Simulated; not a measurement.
# Charge state +1 of V_Mg in MgH2 (Pbcn)

One charge state (+1) of a vacancy in MgH2 (Pbcn), run in a cell of 72 host atoms with 1 Mg taken out.

Calculated with an electronic-structure code; plane-wave PAW DFT, PBEsol; relaxation and single points of a defect supercell at fixed charge in a uniform background.

**1. Starting point**

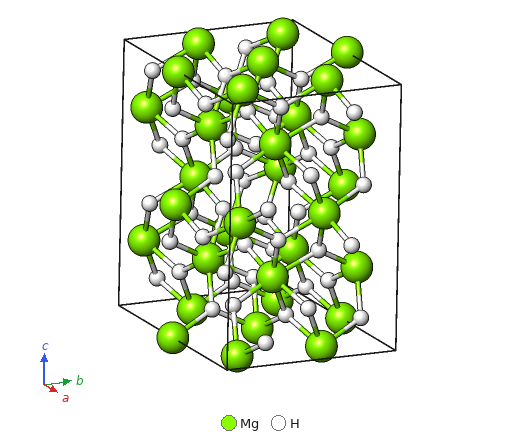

Start, viewed slightly off an axis; magnesium green, hydrogen white. Some periodic images of atoms are drawn too.

The cell holds 71 atoms: 23 Mg and 48 H. Cell: a = 10.451 Å, b = 7.009 Å, c = 9.789 Å, α = 90.0°, β = 90.0°, γ = 98.6°. It derives from MgH2 (space group Pbcn). Nearest the centre at fractional (0.557, 0.613, 0.625): H64 at 1.90 Å, H68 at 1.90 Å, H70 at 1.94 Å, H26 at 1.94 Å, H58 at 1.99 Å, H49 at 1.99 Å, Mg38 at 3.06 Å, Mg2 at 3.06 Å. The cell carries charge +1.

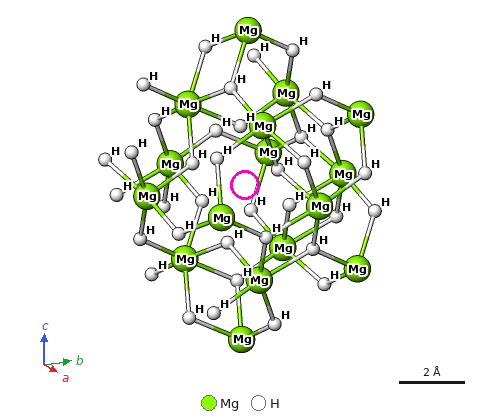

The atoms within 5 Å of the centre. A ring marks the centre wherever it is empty.

Structure file:

```xyz
71
Lattice="8.9521 5.3937 0.0000 -4.4760 5.3937 0.0000 0.0000 0.0000 9.7893" Properties=species:S:1:pos:R:3 pbc="T T T"
Mg   -2.2380    4.4793    3.6710
Mg    2.2380    4.4793    3.6710
Mg    6.7140    4.4793    3.6710
Mg    0.0000    3.6112    1.2237
Mg    4.4760    3.6112    1.2237
Mg    4.4760    9.0049    1.2237
Mg   -2.2380    6.3081    1.2237
Mg    2.2380    6.3081    1.2237
Mg    6.7140    6.3081    1.2237
Mg    0.0000    1.7824    3.6710
Mg    0.0000    7.1761    3.6710
Mg    4.4760    7.1761    3.6710
H    -1.2085    4.8215    2.0611
H     3.2675    4.8215    2.0611
H     7.7435    4.8215    2.0611
H     1.0295    3.2690    2.8335
H     1.0295    8.6626    2.8335
H     5.5055    8.6626    2.8335
H    -1.0295    3.2690    4.5085
H     3.4466    3.2690    4.5085
H     3.4466    8.6626    4.5085
H    -3.2675    4.8215    0.3862
H     1.2085    4.8215    0.3862
H     5.6846    4.8215    0.3862
H    -1.2085    5.9658    4.5085
H     3.2675    5.9658    4.5085
H     7.7435    5.9658    4.5085
H     1.0295    2.1247    0.3862
H     1.0295    7.5184    0.3862
H     5.5055    7.5184    0.3862
H    -1.0295    2.1247    2.0611
H     3.4466    2.1247    2.0611
H     3.4466    7.5184    2.0611
H    -3.2675    5.9658    2.8335
H     1.2085    5.9658    2.8335
H     5.6846    5.9658    2.8335
Mg   -2.2380    4.4793    8.5656
Mg    2.2380    4.4793    8.5656
Mg    6.7140    4.4793    8.5656
Mg    0.0000    3.6112    6.1183
Mg    4.4760    3.6112    6.1183
Mg    4.4760    9.0049    6.1183
Mg   -2.2380    6.3081    6.1183
Mg    6.7140    6.3081    6.1183
Mg    0.0000    1.7824    8.5656
Mg    0.0000    7.1761    8.5656
Mg    4.4760    7.1761    8.5656
H    -1.2085    4.8215    6.9558
H     3.2675    4.8215    6.9558
H     7.7435    4.8215    6.9558
H     1.0295    3.2690    7.7282
H     1.0295    8.6626    7.7282
H     5.5055    8.6626    7.7282
H    -1.0295    3.2690    9.4031
H     3.4466    3.2690    9.4031
H     3.4466    8.6626    9.4031
H    -3.2675    4.8215    5.2808
H     1.2085    4.8215    5.2808
H     5.6846    4.8215    5.2808
H    -1.2085    5.9658    9.4031
H     3.2675    5.9658    9.4031
H     7.7435    5.9658    9.4031
H     1.0295    2.1247    5.2808
H     1.0295    7.5184    5.2808
H     5.5055    7.5184    5.2808
H    -1.0295    2.1247    6.9558
H     3.4466    2.1247    6.9558
H     3.4466    7.5184    6.9558
H    -3.2675    5.9658    7.7282
H     1.2085    5.9658    7.7282
H     5.6846    5.9658    7.7282
```

Known beforehand: the electronic dielectric constant, (4.23, 4.33, 4.34), and the static one, (11.82, 11.40, 11.83), computed on the host (DFPT, PBEsol).

The cell's shortest repeat is 7.0 Å.

The run is spin-polarised, with the moment locked to 3 μB.

**2. Relaxing the atoms, PBEsol**

Each atom starts 0.05 Å or so off its site in a random direction. Forces are taken at the zone centre alone. The cell holds 1 electron fewer than the neutral one, with a uniform background that keeps it neutral on the whole. The moment is locked at 3 μB to get this spin state; other moments, where tried, are runs of their own.

qp1_M3.relax/input.yaml reads:

```yaml
crystal:
  lattice:
    - [8.95206302, 5.39366888, 0.0]
    - [-4.47603151, 5.39366888, 0.0]
    - [0.0, 0.0, 4.89464524]
  atoms:
    - { symbol: Mg, position: [0.11015604, 0.72031208, 0.75] }
    - { symbol: Mg, position: [0.44348938, 0.38697875, 0.75] }
    - { symbol: Mg, position: [0.77682271, 0.05364542, 0.75] }
    - { symbol: Mg, position: [0.22317729, 0.44635458, 0.25] }
    - { symbol: Mg, position: [0.55651062, 0.11302125, 0.25] }
    - { symbol: Mg, position: [0.88984396, 0.77968792, 0.25] }
    - { symbol: Mg, position: [0.22317729, 0.94635458, 0.25] }
    - { symbol: Mg, position: [0.55651062, 0.61302125, 0.25] }
    - { symbol: Mg, position: [0.88984396, 0.27968792, 0.25] }
    - { symbol: Mg, position: [0.11015604, 0.22031208, 0.75] }
    - { symbol: Mg, position: [0.44348938, 0.88697875, 0.75] }
    - { symbol: Mg, position: [0.77682271, 0.55364542, 0.75] }
    - { symbol: H, position: [0.20797435, 0.68595284, 0.42110026] }
    - { symbol: H, position: [0.54130768, 0.35261951, 0.42110026] }
    - { symbol: H, position: [0.87464102, 0.01928618, 0.42110026] }
    - { symbol: H, position: [0.27868955, 0.32738325, 0.57889974] }
    - { symbol: H, position: [0.61202289, 0.99404992, 0.57889974] }
    - { symbol: H, position: [0.94535622, 0.66071658, 0.57889974] }
    - { symbol: H, position: [0.12535898, 0.48071382, 0.92110026] }
    - { symbol: H, position: [0.45869232, 0.14738049, 0.92110026] }
    - { symbol: H, position: [0.79202565, 0.81404716, 0.92110026] }
    - { symbol: H, position: [0.05464378, 0.83928342, 0.07889974] }
    - { symbol: H, position: [0.38797711, 0.50595008, 0.07889974] }
    - { symbol: H, position: [0.72131045, 0.17261675, 0.07889974] }
    - { symbol: H, position: [0.27868955, 0.82738325, 0.92110026] }
    - { symbol: H, position: [0.61202289, 0.49404992, 0.92110026] }
    - { symbol: H, position: [0.94535622, 0.16071658, 0.92110026] }
    - { symbol: H, position: [0.20797435, 0.18595284, 0.07889974] }
    - { symbol: H, position: [0.54130768, 0.85261951, 0.07889974] }
    - { symbol: H, position: [0.87464102, 0.51928618, 0.07889974] }
    - { symbol: H, position: [0.05464378, 0.33928342, 0.42110026] }
    - { symbol: H, position: [0.38797711, 0.00595008, 0.42110026] }
    - { symbol: H, position: [0.72131045, 0.67261675, 0.42110026] }
    - { symbol: H, position: [0.12535898, 0.98071382, 0.57889974] }
    - { symbol: H, position: [0.45869232, 0.64738049, 0.57889974] }
    - { symbol: H, position: [0.79202565, 0.31404716, 0.57889974] }
  supercell: [1, 1, 2]
  defects: [{ vacancy: 43 }]
total_charge: 1
basis:
  ecutwfc: 420
  xc_grid: 2
hamiltonian:
  xc: pbesol
kpoints:
  mp_grid: { grid: [1, 1, 1] }
magnetization:
  spin_polarized: true
  initial_magnetization: 3
  spin_locking: { lock_magnetization: hard }
scf:
  occupations: { method: fixed }
  max_iter: 60
output:
  forces: true
  charged_corrections: { epsilon: [4.23, 4.33, 4.34], static_epsilon: [11.82, 11.4, 11.83] }
relax:
  f_tol: 0.02
  max_steps: 80
  random_displacement: { amplitude: 0.05, seed: 9999 }
checkpoint:
  write: "../qp1_M3.relax.run"
  compress: false
  write_wavefunctions: true
  write_every: 100000
```

On the command line:

```sh
$ dft run input.yaml --threads 4 --pin off --max-ram 6594MiB --backend cpu --events-out ev --progress --plain --runs-dir out
```

Numbers of over 12 decimals in the logs are rounded to 6 here.

Output:

```text
[... repeated set-up lines and file paths are left out, and long positions are rounded to six places ...]
Engine: dft, aarch64-unknown-linux-gnu
Pseudopotentials: kind: paw
Pseudopotential: Mg, paw, valence charge 10, recommended cutoff 420 eV (normal), Mg.paw
Pseudopotential: H, paw, valence charge 1, recommended cutoff 420 eV (normal), H.paw
Functional definition: PBEsol
  exchange = pbesol_x
  correlation = pbesol_c
Crystal: 71 atoms, lattice volume = 709.006 Å³
Basis set: ecut = 420 eV, 13899 PW (Γ), exchange–correlation on 144×96×144 points (8 copies of the dense FFT grid, shifted against one another)
Bands: 211, of which v1, the nominal top of the filled ones, is band 139 counted from 1 (138 counted from 0)
Symmetry: 1 space group operations
k-points: 1
Non-local potential: Mg, projectors of the file, l = 0: 3, l = 1: 2, l = 2: 1
Non-local potential: H, projectors of the file, l = 0: 2, l = 1: 1
PAW form: soft (Blöchl's): semilocal exchange-correlation on the pseudo side does not see the compensation charge
PAW frozen core: Mg, regenerated for the run's functional, and the local potential with it (the file was generated under x = pbe(κ = 0.804, μ = 0.219515), c = pbe(β = 0.066725))
PAW one-centre angular grid: Mg, 110 points (default); XC on 64 Gauss nodes
PAW one-centre angular grid: H, 110 points (default); XC on 64 Gauss nodes
Initial density: superposition of atomic densities (chi_scale 0.1, normalization cell, long waves kept (reshape's long-wave potential 0.03 eV rms))
Starting moments: Σ|m| = 3 μB on 71 of 71 sites
Initial wavefunctions: pseudopotential atomic-orbital guess
Functional: x = pbesol(κ = 0.804, μ = 0.123457), c = pbesol(β = 0.046)
SCF iter   1: F=—  HF=-44749.302686 eV  |F-HF|=—  |Δ(HF+E_count)|=         —  Δρ=3.75e-2 (↑3.75e-2 ↓3.52e-2)  dr2=3.27e1  dr2_m=4.36e-1  M=3.000 μB ∫|m|=3.048 μB  β_m=0.30  ethr=3.10e-3  ⟨swp⟩=6.0  Hψ=1155  notcnv=0  defer=135
preconditioner: auto → Resta (q_TF=auto, 2.333 Å⁻¹)  ε∞=2.5  [insulator: Δε(μ)=0.148 eV  Ē_g=11.143 eV  n_scr=156 (ndim 8)  ℏωp=13.4 eV  f_vac=0.000  ε∞_Penn≈2.5]
spin=Collinear: Resta preconditioning applied to the charge; magnetization (m = ρ↑ − ρ↓) channel mixes plain (no charge-response kernel on spin).
SCF iter   2: F=—  HF=-44743.477338 eV  |F-HF|=—  |Δ(HF+E_count)|=    5.83e0  Δρ=2.54e-2 (↑2.54e-2 ↓2.29e-2)  dr2=1.50e1  dr2_m=1.72e-1  M=3.000 μB ∫|m|=3.039 μB  β_m=0.59  ethr=3.10e-3  ⟨swp⟩=2.0  Hψ=445  notcnv=0  defer=138
SCF iter   3: F=—  HF=-44739.285647 eV  |F-HF|=—  |Δ(HF+E_count)|=    4.19e0  Δρ=1.32e-2 (↑3.62e-3 ↓1.32e-2)  dr2=4.61e0  dr2_m=2.16e-1  M=3.000 μB ∫|m|=3.142 μB  β_m=0.48  ethr=3.10e-3  ⟨swp⟩=3.0  Hψ=401  notcnv=0  defer=138
SCF iter   4: F=—  HF=-44738.624276 eV  |F-HF|=—  |Δ(HF+E_count)|=   6.61e-1  Δρ=5.48e-3 (↑2.10e-3 ↓5.48e-3)  dr2=5.91e-1  dr2_m=3.89e-2  M=3.000 μB ∫|m|=3.091 μB  β_m=0.64  ethr=1.66e-3  ⟨swp⟩=2.0  Hψ=443  notcnv=0  defer=140
SCF iter   5: F=—  HF=-44738.644167 eV  |F-HF|=—  |Δ(HF+E_count)|=   1.99e-2  Δρ=5.27e-3 (↑1.09e-3 ↓5.27e-3)  dr2=6.33e-1  dr2_m=3.89e-2  M=3.000 μB ∫|m|=3.101 μB  β_m=0.51  ethr=2.13e-4  ⟨swp⟩=3.0  Hψ=349  notcnv=0  defer=141
SCF iter   6: F=—  HF=-44738.613351 eV  |F-HF|=—  |Δ(HF+E_count)|=   3.08e-2  Δρ=1.64e-3 (↑6.63e-4 ↓1.64e-3)  dr2=5.87e-2  dr2_m=3.21e-3  M=3.000 μB ∫|m|=3.097 μB  β_m=0.58  ethr=2.13e-4  ⟨swp⟩=1.5  Hψ=291  notcnv=0  defer=141
SCF iter   7: F=—  HF=-44738.613851 eV  |F-HF|=—  |Δ(HF+E_count)|=   5.00e-4  Δρ=6.24e-4 (↑3.16e-4 ↓6.24e-4)  dr2=9.93e-3  dr2_m=4.96e-4  M=3.000 μB ∫|m|=3.099 μB  β_m=0.54  ethr=2.12e-5  ⟨swp⟩=2.5  Hψ=372  notcnv=0  defer=141
SCF iter   8: F=—  HF=-44738.614444 eV  |F-HF|=—  |Δ(HF+E_count)|=   5.92e-4  Δρ=4.67e-4 (↑1.45e-4 ↓4.67e-4)  dr2=4.42e-3  dr2_m=2.94e-4  M=3.000 μB ∫|m|=3.101 μB  β_m=0.52  ethr=3.58e-6  ⟨swp⟩=2.0  Hψ=393  notcnv=0  defer=141
SCF iter   9: F=—  HF=-44738.614474 eV  |F-HF|=—  |Δ(HF+E_count)|=   3.00e-5  Δρ=2.38e-4 (↑7.36e-5 ↓2.38e-4)  dr2=1.24e-3  dr2_m=7.57e-5  M=3.000 μB ∫|m|=3.101 μB  β_m=0.47  ethr=1.60e-6  ⟨swp⟩=1.0  Hψ=287  notcnv=0  defer=141
SCF iter  10: F=—  HF=-44738.614447 eV  |F-HF|=—  |Δ(HF+E_count)|=   2.69e-5  Δρ=3.77e-5 (↑3.07e-5 ↓3.77e-5)  dr2=3.26e-5  dr2_m=2.19e-6  M=3.000 μB ∫|m|=3.102 μB  β_m=0.56  ethr=4.46e-7  ⟨swp⟩=2.0  Hψ=309  notcnv=0  defer=141
SCF iter  11: F=—  HF=-44738.614458 eV  |F-HF|=—  |Δ(HF+E_count)|=   1.11e-5  Δρ=5.92e-5 (↑1.11e-5 ↓5.92e-5)  dr2=7.11e-5  dr2_m=5.35e-6  M=3.000 μB ∫|m|=3.102 μB  β_m=0.56  ethr=3.61e-9  ⟨swp⟩=4.0  Hψ=1009  notcnv=0
SCF iter  12: F=—  HF=-44738.614456 eV  |F-HF|=—  |Δ(HF+E_count)|=   1.70e-6  Δρ=1.41e-5 (↑4.36e-6 ↓1.41e-5)  dr2=3.76e-6  dr2_m=3.37e-7  M=3.000 μB ∫|m|=3.102 μB  β_m=0.69  ethr=3.61e-9  ⟨swp⟩=2.0  Hψ=810  notcnv=0
SCF iter  13: F=-44738.614456 eV  HF=-44738.614456 eV  |F-HF|=3.43e-7  |Δ(HF+E_count)|=   2.03e-7  Δρ=4.81e-6 (↑1.22e-6 ↓4.81e-6)  dr2=5.19e-7  dr2_m=3.94e-8  M=3.000 μB ∫|m|=3.102 μB  ethr=1.36e-9  ⟨swp⟩=2.5  Hψ=706  notcnv=0
SCF 1 converged in 13 iterations: F = -44738.614456 eV  dr2 = 5.19e-7
  greatest PAW one-centre occupation: 1.000 electrons in one spin orbital (limit 2), on the Mg atom at site 1 (counted from 0), in its partial waves of l = 0
[...]
relax step  23: F+E_penalty+E_count = -44741.56561673 eV  Δ(F+E_penalty+E_count) = -5.188e-4 eV  max|allowed force component| = 6.643e-2 eV/Å  Δτ_max = 0.1251 Å  (7 SCF iters, dr2 threshold 4.96e-7 eV, accepted)
relax step  24: F+E_penalty+E_count = -44741.56856761 eV  Δ(F+E_penalty+E_count) = -2.951e-3 eV  max|allowed force component| = 1.153e-1 eV/Å  Δτ_max = 0.1008 Å  (6 SCF iters, dr2 threshold 7.22e-7 eV, accepted)
relax step  25: F+E_penalty+E_count = -44741.57021381 eV  Δ(F+E_penalty+E_count) = -1.646e-3 eV  max|allowed force component| = 3.412e-2 eV/Å  Δτ_max = 0.0454 Å  (5 SCF iters, dr2 threshold 1.33e-5 eV, accepted)
relax step  26: F+E_penalty+E_count = -44741.57345140 eV  Δ(F+E_penalty+E_count) = -3.238e-3 eV  max|allowed force component| = 2.118e-2 eV/Å  Δτ_max = 0.0280 Å  (6 SCF iters, accepted)
relax step  27: F+E_penalty+E_count = -44741.57362048 eV  Δ(F+E_penalty+E_count) = -1.691e-4 eV  max|allowed force component| = 7.875e-2 eV/Å  Δτ_max = 0.0220 Å  (6 SCF iters, accepted)
relax step  28: F+E_penalty+E_count = -44741.57423126 eV  Δ(F+E_penalty+E_count) = -6.108e-4 eV  max|allowed force component| = 7.263e-3 eV/Å  Δτ_max = 0.0128 Å  (4 SCF iters, dr2 threshold 2.39e-6 eV, accepted)
[...]
relax step  29: F+E_penalty+E_count = -44741.57423130 eV  Δ(F+E_penalty+E_count) = -4.146e-8 eV  max|allowed force component| = 7.275e-3 eV/Å  Δτ_max = 0.0000 Å  (3 SCF iters, accepted)
NSCF: frozen V_eff on 1 k-points
the band table was solved once a step of the walk had ended and its energy, with any forces and stress, was formed, with the checks that follow a solve (2039 applications of the Hamiltonian). They found nothing against the state; [...]
SCF converged after 3 iterations
Magnetization: 3.0000 μB (140.0000 up, 137.0000 down)
Absolute magnetization: 3.0825 μB (∫|ρ↑−ρ↓|, with the PAW one-centre terms)
Spin contamination: 0.0077 ħ² per cell (⟨S²⟩ above its minimum at these occupations)
Per-site moments (μB) at R_I (Å): [(0.000630093, 0.785931), (0.024188, 0.772759), (0.00141869, 0.787624), [... 68 left out ...]
Free energy (F): -44741.574231 eV
Harris-Foulkes:  -44741.574231 eV  (|F-HF|=8.08e-10)
Internal energy: -44741.574231 eV  (E = F + TS)
E sigma→0 (E₀):  -44741.574231 eV
Fermi energy:    4.344930 (↑ 4.344930, ↓ 1.913281) eV
--- Per-component energies (eV) ---
  E_band       = -8603.140191
  E_kinetic    = 2386.042123
  E_local      = -39938.379273  (includes V_loc(G=0)·N_el)
  E_nonlocal   = 2271.210692
  E_hartree    = 14360.446920
  E_xc         = -1079.613273
  E_vxc        = -1403.103635  (∫ρ·V_xc dr)
  E_paw        = -6487.871293  (= ΣΔE_a)
  E_vpaw       = -639.746629  (= ΣTr[D̂ρ^β])
  E_aug_tail   = -0.057931  (compensation charges beyond the density's cutoff)
  E_ewald      = -16254.706029
  E_core_change = 1.353832  (= ΣΔE_core)
  E_smearing   = -0.000000  (= −TS)
  E_closure    = 0.000000  (closes the sum)
  E_deformation_potential = 10.004189  (in the stress; not in F)
  Σ components = -44741.574231   (vs F -44741.574231, Δ=0.00e0)
--- Forces (eV/Å), atoms counted from 1 ---
  atom   1  Mg     0.00278670     0.00204593     0.00047105
  atom   2  Mg     0.00419246    -0.00026832     0.00697295
  [... 18 atoms left out ...]
  atom  21  H     -0.00148027     0.00356083    -0.00134065
  [... 4 atoms left out ...]
  atom  26  H     -0.00189636    -0.00319498     0.00698064
  [... 11 atoms left out ...]
  atom  38  Mg    -0.00161159     0.00171544    -0.00144638
  [... 10 atoms left out ...]
  atom  49  H      0.00279737     0.00580970    -0.00671105
  [... 2 atoms left out ...]
  atom  52  H     -0.00054693     0.00095791    -0.00301087
  [... 5 atoms left out ...]
  atom  58  H     -0.00394369    -0.00170785     0.00131689
  [... 5 atoms left out ...]
  atom  64  H     -0.00063344     0.00128386    -0.00260264
  [... 3 atoms left out ...]
  atom  68  H      0.00036675    -0.00050447     0.00023797
  [... 1 atom left out ...]
  atom  70  H      0.00023689    -0.00065411    -0.00153191
  [... 1 atom left out ...]
  max |Σ_I F_I| component: 1.93e-5 eV/Å
--- Charged-cell corrections in eV (Makov–Payne, q = +1.000 e, ε = [11.820, 11.400, 11.830]) ---
  F (periodic)     = -44741.574231  (uncorrected; the corrections below are reported, never added to it)
  E_corr1          = +0.187454  (monopole, q²α_M/2ε̄L, of the cell on which ε is isotropic)
  F Makov-Payne    = -44741.386778  (F + E_corr1; no measured alignment; for a localised charge, not one spread in a band: unchecked)
  no potential alignment in this run, which stands beside a crystal: run the host's input off dft write-host-input, and read the two finished runs by dft place-levels (neither reads a slab, a wire or a sheet, whose cell leaves a vacuum)
--- Band table (eV) ---
  k-point 0 ↑: bands = ["-71.6092", "-71.5342", "-71.5028", "-71.4851", [... 203 left out ...] "12.6979", "12.7686", "12.8034", "12.9628"]
  k-point 0 ↓: bands = ["-71.5846", "-71.5012", "-71.4994", "-71.4803", [... 203 left out ...] "12.8811", "12.9088", "13.0074", "13.1039"]
--- Relaxed structure (29 steps of the walk, 27 accepted, 0 SCFs on fresh bases) ---
  F+E_penalty+E_count = -44741.57423130 eV   max|allowed force component| = 7.275e-3 eV/Å
  atoms:
    - { symbol: Mg, position: [0.111604, 0.713136, 0.369888] }
    - { symbol: Mg, position: [0.433115, 0.368285, 0.371652] }
    [... 18 atoms left out ...]
    - { symbol: H, position: [0.774923, 0.804934, 0.469476] }
    [... 4 atoms left out ...]
    - { symbol: H, position: [0.605321, 0.433600, 0.546672] }
    [... 11 atoms left out ...]
    - { symbol: Mg, position: [0.440462, 0.395879, 0.875305] }
    [... 10 atoms left out ...]
    - { symbol: H, position: [0.575136, 0.411210, 0.628848] }
    [... 2 atoms left out ...]
    - { symbol: H, position: [0.609839, 0.986510, 0.786563] }
    [... 5 atoms left out ...]
    - { symbol: H, position: [0.439303, 0.640318, 0.552872] }
    [... 5 atoms left out ...]
    - { symbol: H, position: [0.482060, 0.750417, 0.566199] }
    [... 3 atoms left out ...]
    - { symbol: H, position: [0.686823, 0.686930, 0.723204] }
    [... 1 atom left out ...]
    - { symbol: H, position: [0.615837, 0.646582, 0.756992] }
    [... 1 atom left out ...]
```

The job ended after 1.9 min (4 threads of Arm Neoverse V2, shared host; peak memory 1.1 GiB; 7.5 min of CPU time).

[end of part 1 of 2]

[Logs are printed without paths, hosts, clocks, repeated set-up lines and the standing remarks that a program may print on its own settings, such as how far it seeks lower states.]

[Hosts, paths, dates, database ids (printed as entryN), source tags and the programs' standing remarks are cut or masked in the printed files.]

[A defect's name tells the site on which it was built; relaxed atoms can leave that site.]

[For some hosts the program warned that the k-mesh of the response run may be too coarse for force constants and the static dielectric constant; such warnings are not shown here.]
